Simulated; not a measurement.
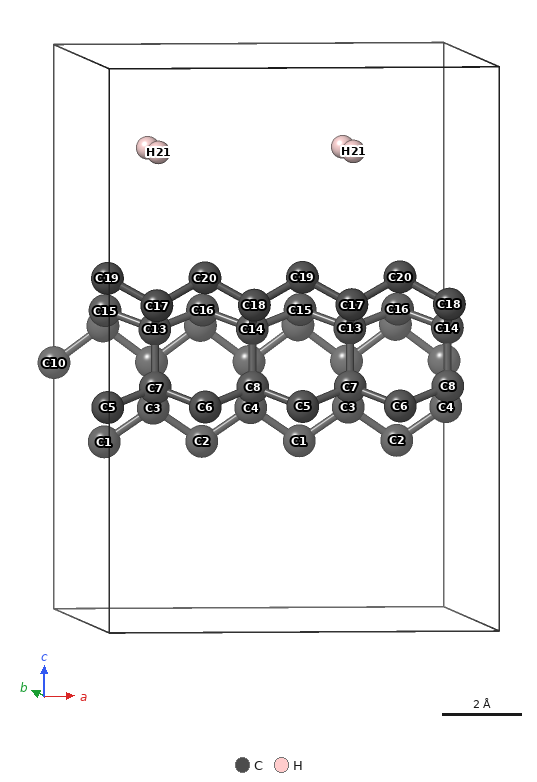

Fig. 1: The structure (ball-and-stick view of the 2 × 1 repeat of the cell, with the vacuum cut short, seen slightly off an axis; atoms are numbered from 1 in the order of the input). An atom can appear more than once, as a periodic image.

# Single-point calculation, with input and output: C₁₀H (part 1 of 2)

C₁₀H (slab, 22 atoms in the cell), computed with DFT LDA, scalar-relativistic, plane waves, PAW, PAW set soft_1, no spin polarisation.

The structure derives from an entry of the Crystallography Open Database. Figures and captions count atoms from 1; the log counts them from 0 in places.

## Input file
```yaml
crystal:
  lattice:
    - [4.9661349555, 0.0, 0.0]
    - [-1.2415337389, 4.6614480394, 0.0]
    - [0.0, 0.0, 22.4873200208]
  atoms:
    - { symbol: C, position: [0.1817011631, 0.7268046524, 0.1778780218] }
    - { symbol: C, position: [0.6817011631, 0.7268046524, 0.1778780218] }
    - { symbol: C, position: [0.4247049591, 0.6988198362, 0.2168212604] }
    - { symbol: C, position: [0.9247049591, 0.6988198362, 0.2168212604] }
    - { symbol: C, position: [0.0585721359, 0.2342885436, 0.2309619101] }
    - { symbol: C, position: [0.5585721359, 0.2342885436, 0.2309619101] }
    - { symbol: C, position: [0.3510370473, 0.4041481893, 0.2485812709] }
    - { symbol: C, position: [0.8510370473, 0.4041481893, 0.2485812709] }
    - { symbol: C, position: [0.4849042242, 0.9396168967, 0.2627219207] }
    - { symbol: C, position: [0.9849042242, 0.9396168967, 0.2627219207] }
    - { symbol: C, position: [0.2295604439, 0.918247904, 0.3048559204] }
    - { symbol: C, position: [0.7295604439, 0.918247904, 0.3048559204] }
    - { symbol: C, position: [0.3665782934, 0.4665673312, 0.313662673] }
    - { symbol: C, position: [0.8665782934, 0.4665673312, 0.313662673] }
    - { symbol: C, position: [0.153650458, 0.6146218997, 0.3309468968] }
    - { symbol: C, position: [0.653650458, 0.6146218997, 0.3309468968] }
    - { symbol: C, position: [0.2942801341, 0.1775207555, 0.3485673778] }
    - { symbol: C, position: [0.7942801341, 0.1775207555, 0.3485673778] }
    - { symbol: C, position: [0.0671363958, 0.2688337847, 0.3774269238] }
    - { symbol: C, position: [0.5671363958, 0.2688337847, 0.3774269238] }
    - { symbol: H, position: [0.430708265, 0.6279234016, 0.5108354402] }
    - { symbol: H, position: [0.430708265, 0.8184311386, 0.5108354402] }
basis:
  ecutwfc: 420
kpoints:
  mp_grid: { grid: [6, 6, 1] }
hamiltonian:
  xc: lda
  pseudopotentials: { kind: paw, paw: { folder: soft_1 } }
scf:
  occupations: { method: gaussian, width: 0.05 }
output:
  forces: true
  eigenvalues: true
  write_density: true
  write_potential: true
  elf: true
  volumetric_format: npy
efield:
  axis: 3
  dipole_correction: true
  ramp_width: 0.04
```

Machine: 1 thread of Arm Neoverse V2, 24 GiB of memory available, shared host.

Launched with:
```bash
dft run input.yaml --threads 1 --pin off --max-ram 3072MiB --backend cpu --events-out ev --progress --plain --runs-dir out
```

## Output
```
Warning: [file] the record states the generating functional pbe (its physics header spells it `PBE`), which answers neither for hamiltonian.xc's functional nor for the lda family's — results may be inconsistent (PPs are generated against a specific XC)
Warning: [file] the record states the generating functional pbe (its physics header spells it `PBE`), which answers neither for hamiltonian.xc's functional nor for the lda family's — results may be inconsistent (PPs are generated against a specific XC)
Engine: dft, aarch64-unknown-linux-gnu
Pseudopotentials: kind: paw
Pseudopotential: C, paw, valence charge 4, recommended cutoff 420 eV (normal), [file]
Pseudopotential: H, paw, valence charge 1, recommended cutoff 420 eV (normal), [file]
Functional definition: SPW92
  exchange = slater_x
  correlation = pw_c
Crystal: 22 atoms, lattice volume = 520.568 Å³
Basis set: ecut = 420 eV, 10105 PW (Γ)
Bands: 63, of which v1, the nominal top of the filled ones, is band 41 counted from 1 (40 counted from 0)
Symmetry: 1 space group operations
Space group: P1 (ITA 1), of the structure as read, at distance tolerance 8.0e-5 Å
k-points: 20 of 36 (time reversal used)
Non-local potential: C, projectors of the file, l = 0: 2, l = 1: 2, l = 2: 1
Non-local potential: H, projectors of the file, l = 0: 2, l = 1: 1
PAW form: soft (Blöchl's): semilocal exchange-correlation on the pseudo side does not see the compensation charge
PAW frozen core: C, regenerated for the run's functional, and the local potential with it (the file was generated under x = pbe(κ = 0.804, μ = 0.2195149727645171), c = pbe(β = 0.06672455060314922))
PAW one-centre angular grid: C, 110 points (default); XC on 64 Gauss nodes
PAW one-centre angular grid: H, 110 points (default); XC on 64 Gauss nodes
Initial wavefunctions: pseudopotential atomic-orbital guess
Functional: x = slater, c = lda
SCF iter   1: F=—  HF=-4872.543988 eV  |F-HF|=—  |Δ(HF+E_count)|=         —  Δρ=6.80e-2  dr2=2.28e1  ethr=3.10e-3  p=0.000 e·Å  D=7.69e-7 V/Å  ΔV_dip=-0.00 eV  dr2_dipole=1.18e0  V_vac-E_F(+/−)=8.42/8.42 eV  ⟨swp⟩=8.7  Hψ=7455  notcnv=0  defer=142
efield: sawtooth ramp at fractional position 0.8244 (placed from the atoms, in the widest stretch of the axis that holds none; the zero of the levels goes with the place), width 0.0400; the density the first Hamiltonian is built on has a dipole p = 0.000 e·Å; the dipole correction subtracts the counter field D = 7.69e-7 V/Å, which shifts the + side's vacuum level by -0.00 eV against the − side's; the planar-averaged density in the ramp window peaks in size at 1.3e-6 e/Å³
preconditioner: auto → LDOS  [metal: Δε(μ)=0.031 eV  Ē_g=14.816 eV  σ=0.050 eV  W_gap=0.31  n_scr=76 (ndim 8)  ℏωp=14.7 eV  f_vac=0.619  D(μ)=12.65/eV (n_scr^D=76)  β→1.0]
SCF iter   2: F=—  HF=-4865.851482 eV  |F-HF|=—  |Δ(HF+E_count)|=    6.69e0  Δρ=2.36e-2  dr2=6.69e0  ethr=3.10e-3  p=0.135 e·Å  D=4.70e-2 V/Å  ΔV_dip=-1.06 eV  dr2_dipole=1.23e0  V_vac-E_F(+/−)=6.96/8.01 eV  ⟨swp⟩=3.9  Hψ=3216  notcnv=0  defer=320
SCF iter   3: F=—  HF=-4865.402569 eV  |F-HF|=—  |Δ(HF+E_count)|=   4.49e-1  Δρ=8.79e-3  dr2=7.97e-1  ethr=3.10e-3  p=0.171 e·Å  D=5.94e-2 V/Å  ΔV_dip=-1.34 eV  dr2_dipole=8.86e-2  V_vac-E_F(+/−)=6.45/7.79 eV  ⟨swp⟩=2.6  Hψ=1912  notcnv=0  defer=320
SCF iter   4: F=—  HF=-4865.381767 eV  |F-HF|=—  |Δ(HF+E_count)|=   2.08e-2  Δρ=7.65e-3  dr2=8.61e-1  ethr=9.71e-4  p=0.187 e·Å  D=6.51e-2 V/Å  ΔV_dip=-1.46 eV  dr2_dipole=1.81e-1  V_vac-E_F(+/−)=6.17/7.63 eV  ⟨swp⟩=2.0  Hψ=1701  notcnv=0  defer=320
SCF iter   5: F=—  HF=-4865.321513 eV  |F-HF|=—  |Δ(HF+E_count)|=   6.03e-2  Δρ=2.73e-3  dr2=1.40e-1  ethr=9.71e-4  p=0.206 e·Å  D=7.16e-2 V/Å  ΔV_dip=-1.61 eV  dr2_dipole=3.22e-2  V_vac-E_F(+/−)=5.95/7.56 eV  ⟨swp⟩=2.0  Hψ=1025  notcnv=0  defer=320
SCF iter   6: F=—  HF=-4865.315601 eV  |F-HF|=—  |Δ(HF+E_count)|=   5.91e-3  Δρ=1.49e-3  dr2=3.41e-2  ethr=1.71e-4  p=0.213 e·Å  D=7.41e-2 V/Å  ΔV_dip=-1.67 eV  dr2_dipole=6.34e-3  V_vac-E_F(+/−)=5.83/7.49 eV  ⟨swp⟩=1.6  Hψ=1491  notcnv=0  defer=320
SCF iter   7: F=—  HF=-4865.313912 eV  |F-HF|=—  |Δ(HF+E_count)|=   1.69e-3  Δρ=5.04e-4  dr2=3.89e-3  ethr=4.16e-5  p=0.213 e·Å  D=7.39e-2 V/Å  ΔV_dip=-1.66 eV  dr2_dipole=3.93e-4  V_vac-E_F(+/−)=5.82/7.48 eV  ⟨swp⟩=1.8  Hψ=1626  notcnv=0  defer=320
SCF iter   8: F=—  HF=-4865.313742 eV  |F-HF|=—  |Δ(HF+E_count)|=   1.70e-4  Δρ=1.76e-4  dr2=5.66e-4  ethr=4.74e-6  p=0.210 e·Å  D=7.29e-2 V/Å  ΔV_dip=-1.64 eV  dr2_dipole=5.37e-5  V_vac-E_F(+/−)=5.84/7.48 eV  ⟨swp⟩=2.4  Hψ=1338  notcnv=0  defer=320
SCF iter   9: F=—  HF=-4865.313750 eV  |F-HF|=—  |Δ(HF+E_count)|=   7.79e-6  Δρ=6.31e-5  dr2=6.19e-5  ethr=6.90e-7  p=0.209 e·Å  D=7.26e-2 V/Å  ΔV_dip=-1.63 eV  dr2_dipole=8.66e-6  V_vac-E_F(+/−)=5.86/7.49 eV  ⟨swp⟩=2.0  Hψ=1330  notcnv=0  defer=320
SCF iter  10: F=—  HF=-4865.313864 eV  |F-HF|=—  |Δ(HF+E_count)|=   1.15e-4  Δρ=2.66e-5  dr2=6.56e-6  ethr=7.55e-8  p=0.209 e·Å  D=7.27e-2 V/Å  ΔV_dip=-1.63 eV  dr2_dipole=1.50e-7  V_vac-E_F(+/−)=5.86/7.49 eV  ⟨swp⟩=1.8  Hψ=1269  notcnv=0  defer=320
SCF iter  11: F=—  HF=-4865.313865 eV  |F-HF|=—  |Δ(HF+E_count)|=   6.09e-7  Δρ=1.05e-5  dr2=7.81e-7  ethr=8.00e-9  p=0.209 e·Å  D=7.27e-2 V/Å  ΔV_dip=-1.63 eV  dr2_dipole=7.52e-10  V_vac-E_F(+/−)=5.86/7.49 eV  ⟨swp⟩=2.2  Hψ=1526  notcnv=0  defer=320
SCF iter  12: F=—  HF=-4865.313865 eV  |F-HF|=—  |Δ(HF+E_count)|=   3.21e-7  Δρ=5.91e-6  dr2=2.09e-7  ethr=9.52e-10  p=0.209 e·Å  D=7.27e-2 V/Å  ΔV_dip=-1.63 eV  dr2_dipole=2.97e-9  V_vac-E_F(+/−)=5.86/7.49 eV  ⟨swp⟩=2.2  Hψ=1365  notcnv=0  defer=320
SCF iter  13: F=-4865.313865 eV  HF=-4865.313865 eV  |F-HF|=1.46e-8  |Δ(HF+E_count)|=   4.47e-8  Δρ=2.87e-6  dr2=5.87e-8  ethr=1.22e-10  p=0.209 e·Å  D=7.27e-2 V/Å  ΔV_dip=-1.63 eV  dr2_dipole=1.70e-9  V_vac-E_F(+/−)=5.86/7.49 eV  ⟨swp⟩=37.8  Hψ=16840  notcnv=0
SCF 1 converged in 13 iterations: F = -4865.313865 eV  dr2 = 5.87e-8
  greatest PAW one-centre occupation: 0.695 electrons in one spin orbital (limit 2), on the C atom at site 0 (counted from 0), in its partial waves of l = 0
```

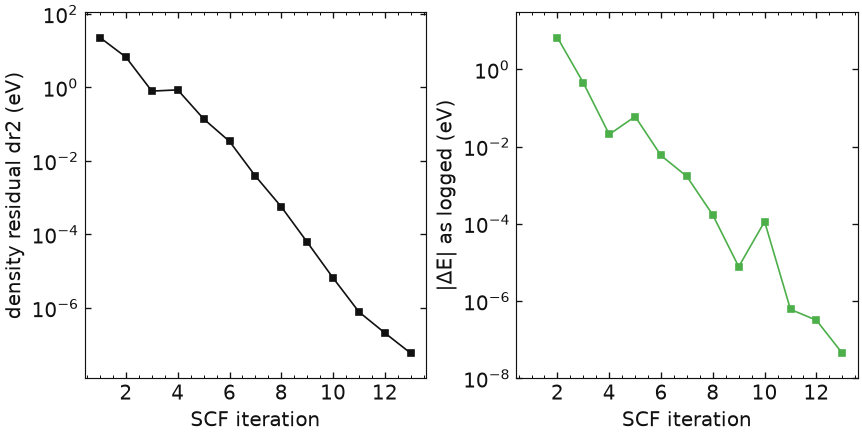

Fig. 2: Convergence of the self-consistent field: density residual dr2 and size of the energy change against the SCF iteration. The residual falls almost steadily, with no more than small rises.

```
WARN: The output density's exchange-correlation potential varies sharply where the density is thin. Do not read a vacuum level from v_tot or v_xc, or from such a field of the output density. On a cell that repeats whose density bears no net charge and no dipole along the vacuum's axis use v_es (v_loc + v_h of the components); under efield.dipole_correction with no amplitude use v_es + v_field, which holds any external_charges[].barrier, or the levels of the report's work_function block, which leave it out; under a non-zero efield.amplitude the vacuum is tilted and has no level; on a cell that repeats and bears such a dipole with no correction it is tilted too, and efield.dipole_correction with no amplitude gives each side of its ramp a level where efield: is served; in a cell that repeats whose density bears a net charge (total_charge, or a fill off its count) it is curved and has none; of a slab under crystal.periodic whose density bears no net charge use v_es, which has a level on each side, short of where the two are joined; of another it falls or rises all the way out and has none; of a slab beside external_charges read slab_vacuum_level instead, which it has where they leave it neutral. The grid or the basis barely resolves most such structure, and the values can differ between equally converged runs; as a rule a tighter scf.convergence.dr2_threshold does not remove it. Where the density itself ripples (under the LDA too) a higher basis.ecutwfc lessens it. The files hold the spikes' plane waves up to the density's cutoff. Files: v_tot_of_output_density and the like, and their columns of v_z.tsv (output.write_potential); v_xc_of_output_density and the like, and their columns of v_comp_z.tsv (output.write_potential_components). Measured: with its Gaussian average of σ = 0.25 Å subtracted twice, the exchange-correlation potential is over 0.1 eV at 239 of the grid points where the equally averaged density (valence and model cores) is under 1e-3 e/Å³, and 0.361 eV at the most among them, at an averaged density of 3.9e-5 e/Å³. The input density's (outcome.potential() and, of a run that writes arrays, v_tot and v_xc) is over 0.1 eV, so measured, at 247 points of its own thin density, 0.361 eV at the most. See output.write_potential in the manual, Limitations
SCF converged after 13 iterations
Free energy (F): -4865.313865 eV
Harris-Foulkes:  -4865.313865 eV  (|F-HF|=1.46e-8)
Internal energy: -4865.303044 eV  (E = F + TS)
E sigma→0 (E₀):  -4865.308455 eV
Entropy (-TS):   -0.010822 eV (-0.492 meV/atom)
Fermi energy:    -2.050169 eV
Dipole field:    D = 0.072717 V/Å  (p = 0.209196 e·Å, saw-weighted, corrected)
```
